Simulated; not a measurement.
# Charge state 0 of VN3H in C (Fd-3m), part 2 of 2

How does the lattice of C (Fd-3m) respond to VN3H at charge 0, and which states lie at the filling edge? The model is a cell of 216 host atoms with 1 site emptied, 3 N put on sites of the host and 1 H added.

Plane-wave PAW DFT, PBEsol; relaxation and single points of a defect supercell.

So far. Step 2 (Relaxation, PBEsol): Neighbours of the added atoms: H216: C108 1.09, N106 1.92, N105 1.92 Å.

## Step 3: Levels and charges at this geometry

Level of this step: plane-wave PAW DFT, PBEsol; single point of a neutral defect supercell on the structure relaxed with PBEsol.

This run also reports how far each state near the gap is spread.

q0.point/input.yaml

```yaml
crystal:
  checkpoint: "../q0.relax_smeared.run"
  host: checkpoint
basis:
  ecutwfc: 420
  xc_grid: 2
hamiltonian:
  xc: pbesol
kpoints:
  mp_grid: { grid: [1, 1, 1] }
scf:
  occupations: { method: fermi_dirac, width: 0.01 }
  max_iter: 80
output:
  forces: true
  eigenvalues: true
  charged_corrections:
    epsilon: 5.87
    static_epsilon: 5.87
    defect_position: [0.416667, 0.416667, 0.416667]
  eigenstates: { localisation: true }
  populations: true
  band_densities: [{ bands: [v1, v1] }, { bands: [c1, c1] }]
  write_density: true
  write_potential: true
  volumetric_format: npy
checkpoint:
  read: "../q0.relax_smeared.run"
  write: "../q0.point.run"
  compress: false
  write_wavefunctions: false
  write_every: 100000
```

Launch:

```bash
$ dft run input.yaml --threads 4 --pin off --max-ram 14131MiB --backend cpu --events-out ev --progress --plain --runs-dir out
```

Numbers of over 12 decimals in the logs are rounded to 6 here.

Log:

```text
[...]
Warning: the atoms were moved onto the symmetric positions of the space group found under crystal.symmetry.tolerance 1.0e-5 (fractional; [...]
Warning: checkpoint.read: the run can stay near the saved state's solution: 69 site(s) moved relative to the saved geometry (max |Δs| = 6.376e-6 fractional); [...]
crystal.checkpoint: the structure is that of <dir>, a `relax` run, at its step 6: its result, under pbesol at a charge of 0 e; 216 atoms read, 0 with a starting moment; crystal.structure_sha256 for this input is
[...]
Crystal: 216 atoms, lattice volume = 1211.836 Å³
Basis set: ecut = 420 eV, 23703 PW (Γ), exchange–correlation on 144×144×144 points (8 copies of the dense FFT grid, shifted against one another)
Bands: 648, of which v1, the nominal top of the filled ones, is band 432 counted from 1 (431 counted from 0)
Symmetry: 6 space group operations
[...]
k-points: 1
[...]
iter 1 solved again at ethr=6.38e-8 eV; its pass at ethr=3.10e-3 eV (dr2=5.51e-4 eV) is discarded
SCF iter   1: F=—  HF=-53440.397294 eV  |F-HF|=—  |Δ(HF+E_count)|=         —  Δρ=1.66e-6  dr2=1.77e-8  ethr=6.38e-8  ⟨swp⟩=11.0  Hψ=5419  notcnv=0  defer=1
eigensolver tolerance schedule: the retry pair's looser diagonalisation over-reported the residual by 31243.14 of it (diagonalisation noise at 1.80 of the residual, at the tolerance the schedule requests for it); [...]
[...]
SCF iter   2: F=—  HF=-53440.402676 eV  |F-HF|=—  |Δ(HF+E_count)|=   5.38e-3  Δρ=8.43e-7  dr2=4.88e-9  ethr=2.04e-12  ⟨swp⟩=20.0  Hψ=4448  notcnv=0
SCF iter   3: F=-53440.402676 eV  HF=-53440.402676 eV  |F-HF|=1.82e-10  |Δ(HF+E_count)|=  7.28e-10  Δρ=4.59e-7  dr2=1.48e-9  ethr=1.00e-12  ⟨swp⟩=5.0  Hψ=2968  notcnv=0
SCF 1 converged in 3 iterations: F = -53440.402676 eV  dr2 = 1.48e-9
[...]
SCF converged after 3 iterations
Free energy (F): -53440.402676 eV
[...]
Internal energy: -53440.402676 eV  (E = F + TS)
E sigma→0 (E₀):  -53440.402676 eV
Fermi energy:    15.516139 eV
[...]
--- Forces (eV/Å), atoms counted from 1 ---
  atom   1  C     -0.00014556    -0.00014556    -0.00019450
  atom   2  C      0.00000570     0.00005009     0.00008074
  [... 13 atoms left out ...]
  atom  16  C     -0.00013365    -0.00013365     0.00080162
  [... 14 atoms left out ...]
  atom  31  C     -0.00043418     0.00052530    -0.00022595
  [... 7 atoms left out ...]
  atom  39  C     -0.00013365    -0.00080162     0.00013365
  [... 38 atoms left out ...]
  atom  78  C      0.00052530    -0.00043418    -0.00022595
  [... 7 atoms left out ...]
  atom  86  C     -0.00080162    -0.00013365     0.00013365
  [... 18 atoms left out ...]
  atom 105  N      0.00081706     0.00081706    -0.00062956
  atom 106  N      0.00081706     0.00062956    -0.00081706
  atom 107  N      0.00062956     0.00081706    -0.00081706
  atom 108  C     -0.00234281    -0.00234281     0.00234281
  [... 107 atoms left out ...]
  atom 216  H      0.00021674     0.00021674    -0.00021674
  max |Σ_I F_I| component: 5.19e-6 eV/Å
--- Band table (eV) ---
[...]
--- Löwdin populations: 216 sites ---
  site symbol       q [e]
     0      C      3.9871
     1      C      3.9870
  [... 13 atoms left out ...]
    15      C      3.8926
  [... 14 atoms left out ...]
    30      C      3.8964
  [... 7 atoms left out ...]
    38      C      3.8926
  [... 38 atoms left out ...]
    77      C      3.8964
  [... 7 atoms left out ...]
    85      C      3.8926
  [... 18 atoms left out ...]
   104      N      5.1984
   105      N      5.1984
   106      N      5.1984
   107      C      4.1718
  [... 107 atoms left out ...]
   215      H      0.7768
  spilling = 0.003336 (of n_electrons = 864.000000)
--- Band densities, each state counted as filled ---
  window                                       electrons  max residual (eV)  cut levels
  bands: [v1, v1]                               2.000000            8.5e-10           1
  bands: [c1, c1]                               2.000000             2.7e-5           0
```

It took 46 s on 4 threads of Arm Neoverse V1, shared host; peak memory 2.1 GiB; 3 min of CPU time.

From eigenstates.tsv, first k-point; energies on the run's zero. The participation number counts the atoms that a state is spread over, of 216; bands count from 0.

| spin | band | energy (eV) | occupation | participation | largest share on | share |
| --- | --- | --- | --- | --- | --- | --- |
| both | 426 | 12.697 | 2.00 | 31.4 | C108 | 0.08 |
| both | 427 | 12.881 | 2.00 | 22.1 | N106 | 0.19 |
| both | 428 | 12.881 | 2.00 | 22.1 | N107 | 0.17 |
| both | 429 | 13.457 | 2.00 | 159.2 | H216 | 0.02 |
| both | 430 | 13.595 | 2.00 | 45.4 | N106 | 0.09 |
| both | 431 | 13.595 | 2.00 | 45.4 | N107 | 0.12 |
| both | 432 | 17.435 | 0.00 | 194.3 | C16 | 0.01 |
| both | 433 | 17.447 | 0.00 | 201.6 | C59 | 0.01 |
| both | 434 | 17.447 | 0.00 | 201.6 | C16 | 0.01 |
| both | 435 | 17.499 | 0.00 | 201.6 | C15 | 0.01 |
| both | 436 | 17.499 | 0.00 | 201.6 | C160 | 0.01 |

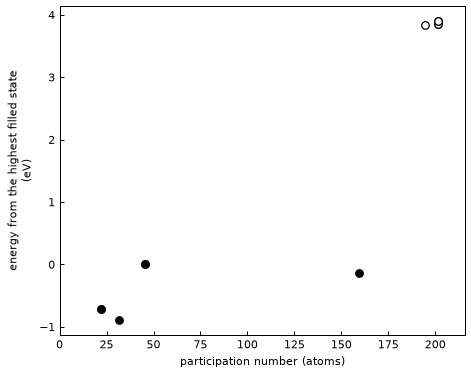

States next to the filling edge at the first k-point: energy against spread. Filled marks are occupied, open marks empty.

Under PBEsol at the zone centre alone, the highest filled state is spread over 45 of 216 atoms, and the lowest empty one, 3.84 eV above it, is spread over 194 of 216 atoms.

Löwdin populations of the atoms near the centre, and their excess over far atoms of the same element, which can also hold differences between inequivalent host sites (the log counts sites from 0):

| atom | distance from the centre (Å) | electrons | excess |
| --- | --- | --- | --- |
| H216 | 0.54 | 0.777 | - |
| C108 | 1.63 | 4.172 | 0.185 |
| N105 | 1.67 | 5.198 | - |
| N106 | 1.67 | 5.198 | - |
| N107 | 1.67 | 5.198 | - |
| C16 | 2.50 | 3.893 | -0.095 |
| C39 | 2.50 | 3.893 | -0.095 |
| C86 | 2.50 | 3.893 | -0.095 |

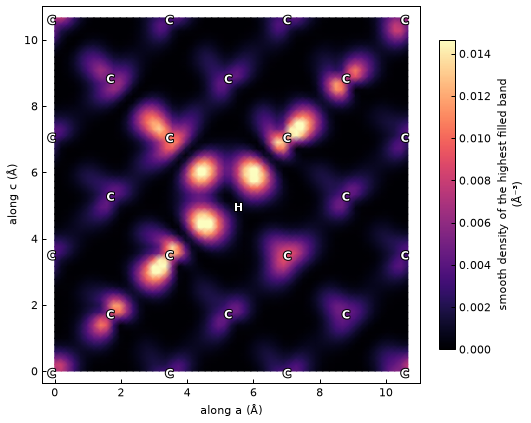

Smooth density of the highest filled band in the ac plane at fractional y = 0.417, through the centre, with atoms of C and H within 0.45 Å of it.

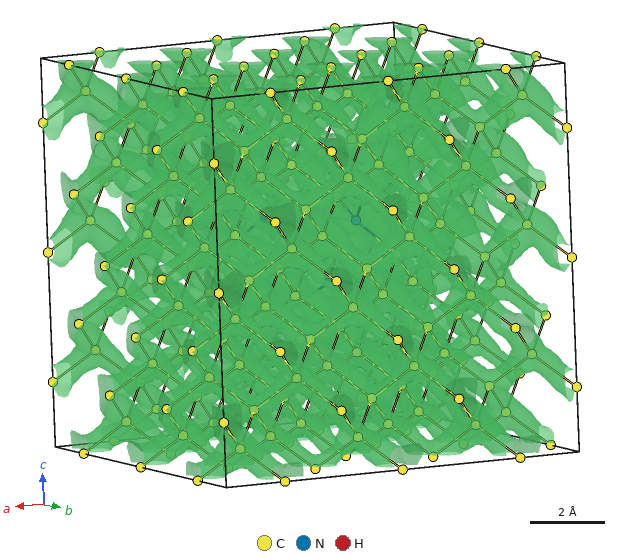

Surface of smooth density of the highest filled band = 0.0027 Å⁻³, which holds about 70 % of the integral of its size.

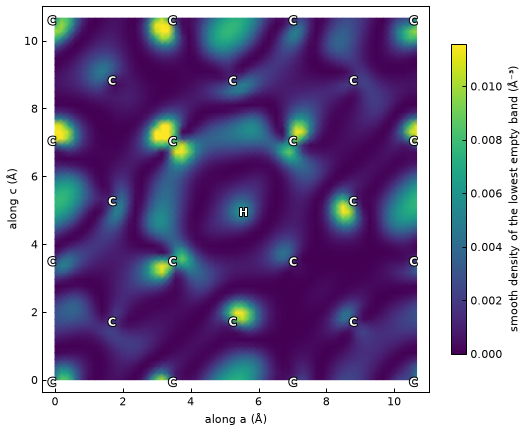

Smooth density of the lowest empty band in the ac plane at fractional y = 0.417, through the centre, with atoms of C and H within 0.45 Å of it.

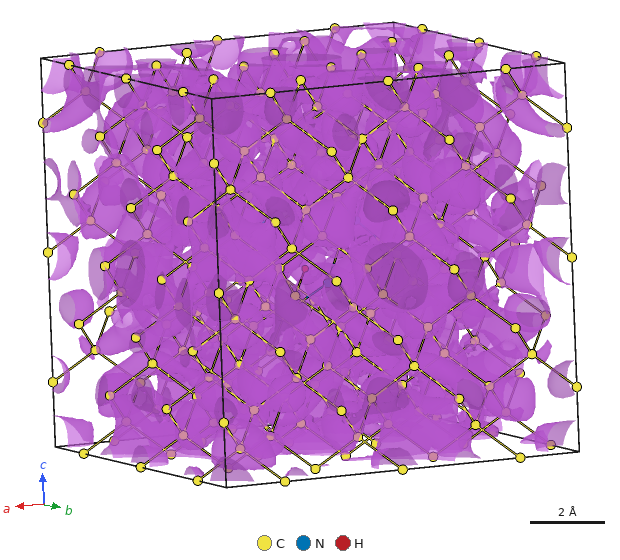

Surface of smooth density of the lowest empty band = 0.0023 Å⁻³, which holds about 70 % of the integral of its size.

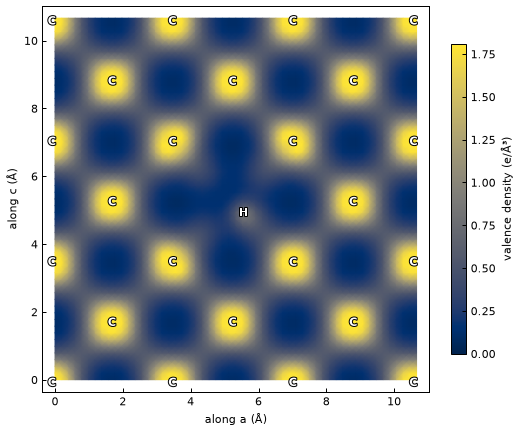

Valence density in the ac plane at fractional y = 0.417, through the centre, with atoms of C and H within 0.45 Å of it. It is the smooth field of the valence electrons, not physical close to the nuclei.

From the caveats of place-levels on the PBEsol run of this state at the zone centre alone, each cut to its opening words:

- charge 0: its only k-point is the zone centre, where a defect's energies can be off by tenths of an eV or more

## Step 4: Summary of results

| Property | Result |
| --- | --- |
| charge | 0 |
| total moment | none, the run has no spin polarisation |
| energy gained in the first finished relaxation of this state as set up | 13.38 eV, from the start as set up |
| largest displacement from the places given at the start | 0.13 Å |
| atoms nearest to the centre | H 0.54, C 1.63, N 1.67, N 1.67, N 1.67, C 2.50, C 2.50, C 2.50, C 2.51, C 2.51, C 2.51, C 2.51, C 2.51, C 2.51 Å |
| highest filled state at the first k-point | spread over 45 of 216 atoms |
| lowest empty state at the first k-point | 3.84 eV above it, spread over 194 of 216 atoms |

At charge 0 the cell relaxes by 13.38 eV from its start (a figure that depends in part on that start) in its first finished relaxation; after the last one (PBEsol) atoms stand up to 0.13 Å from the places given at the start; at the first k-point the highest filled state is spread over 45 of 216 atoms and the lowest empty one lies 3.84 eV above it. place-levels (PBEsol) holds charge 0 at 0 μB. The energy fell by 13.380 eV from the randomly displaced start; against the sites as typed, N105 ends farthest off, by 0.13 Å, once the mean shift is taken out. Keep in mind: PBEsol makes the gap too small and tends to spread out bound carriers.

[Logs are printed without paths, hosts, clocks, repeated set-up lines and the standing remarks that a program may print on its own settings, such as how far it seeks lower states.]

[Hosts, paths, dates, database ids (printed as entryN), source tags and the programs' standing remarks are cut or masked in the printed files.]

[A defect's name tells the site on which it was built; relaxed atoms can leave that site.]

[For some hosts the program warned that the k-mesh of the response run may be too coarse for force constants and the static dielectric constant; such warnings are not shown here.]
